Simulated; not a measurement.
**Au4C (slab): density, localisation and related maps**

```
Au C
1.0
     2.94020    0.00000    0.00000
     0.00000    4.15808    0.00000
     0.00000    0.00000   21.34714
Au C
4 1
Direct
  0.50000 0.50000 0.18738
  0.00000 0.00000 0.25625
  0.50000 0.50000 0.33231
  0.00000 0.00000 0.39102
  0.50000 0.50000 0.49736
```

Not relaxed (largest force 0.7 eV/Å); spin-polarised.

Computed with DFT PBE, scalar-relativistic, plane waves, PAW.

The density is the valence pseudo-density of a PAW calculation; it isn't the true density close to the nuclei.

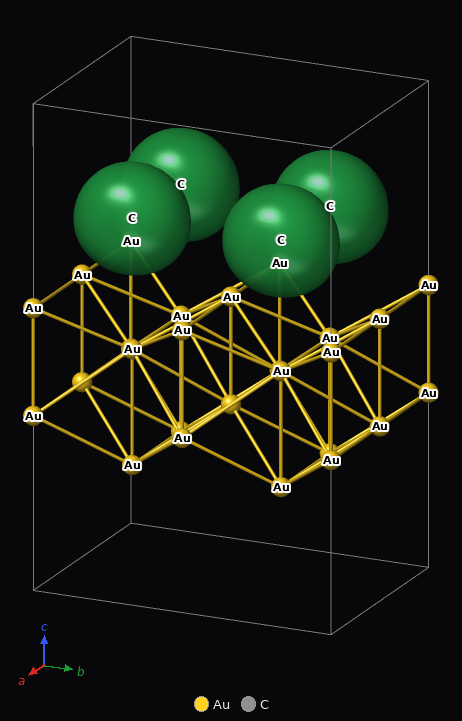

Figure 1. Isosurface of the spin density at +0.02 e/Å³ (green), seen at an oblique angle. Sticks mark near contacts.

Which atoms carry the moments, and with what signs?

Answer. The spin density sits on C: +1.2 μB in one cell of 5 atoms: a single local moment. The cell of the calculation (5 atoms) carries 1.5 μB of net spin moment.

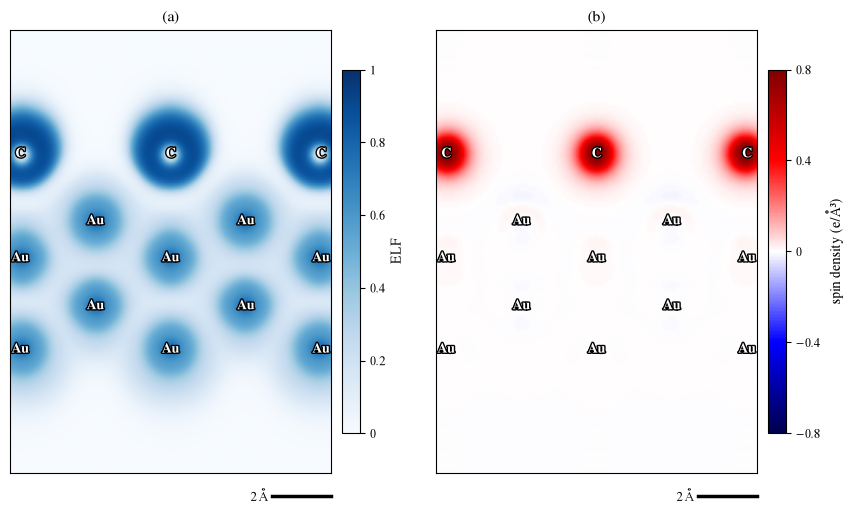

Figure 2. (a) electron localisation function; (b) magnetisation density (up minus down) on the (11̄0) plane of the calculation cell, a cut from vacuum to vacuum.

What does the map show?

Answer. Atoms in the plane: Au and C. Au–Au (2.84 Å): the ELF is about 0.20 at the midpoint: no localised pair shows between them. Au–Au (2.94 Å): the ELF is about 0.20 at the midpoint: no shared electron pair shows on this line. Au–Au (3.02 Å): the ELF is about 0.20 at the midpoint; no shared electron pair shows on this line. Au–Au (3.09 Å): the ELF is about 0.15 at the midpoint; no shared electron pair shows on this line. The features right at Au lie inside the PAW spheres, where the map follows smoothed inner orbitals and isn't to be read closely.

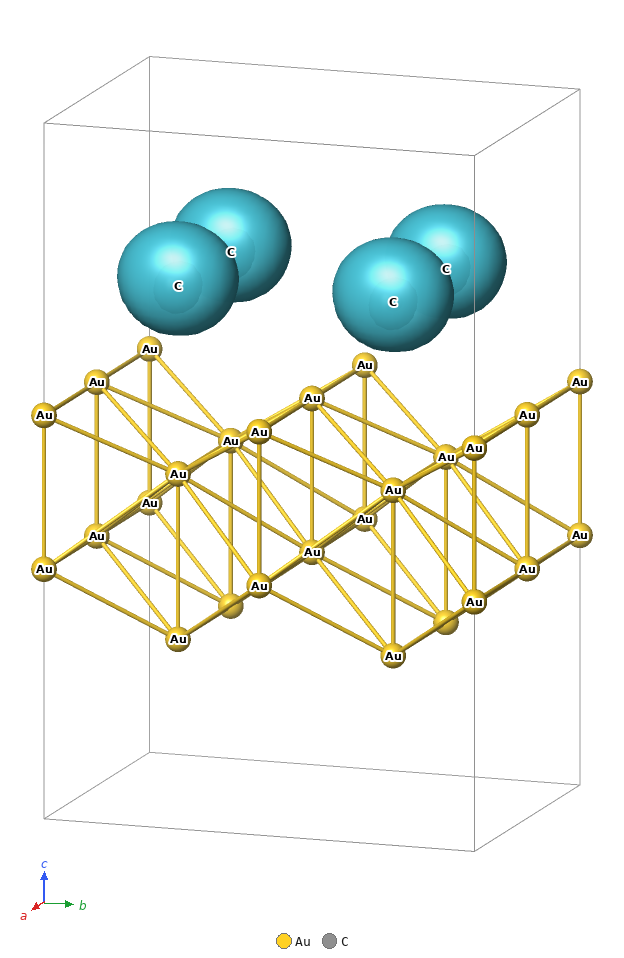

Figure 3. Isosurface of the electron localisation function at 0.8 (cyan), seen slightly off an axis. Core shells and regions of very low density are left out. Sticks mark near contacts.

What do the ELF domains correspond to?

Answer. The ELF exceeds this value in one region wrapped around C (its valence shell), counted in one cell of 5 atoms. Counts are for one cell; the picture repeats the cell along the surface.


 C–C (2.94 Å): the ELF peaks at about 0.85 in the valence shell of C, 0.8 Å from its nucleus, and drops to about 0.20 between the two atoms.

Does the calculation give a band gap?

Answer. It is gapless in this calculation (a metal or semimetal).

Run time: the PBE single point behind this (5 atoms in its input) needed 89 s (wall time) on one thread of Arm Neoverse V2, with a peak memory of 0.64 GiB. Launch command: `dft run input.yaml --threads 1 --pin off --max-ram 3072MiB --backend cpu --events-out ev --progress --plain --runs-dir out`. The host was shared, so the time is rough. The program was a development build.
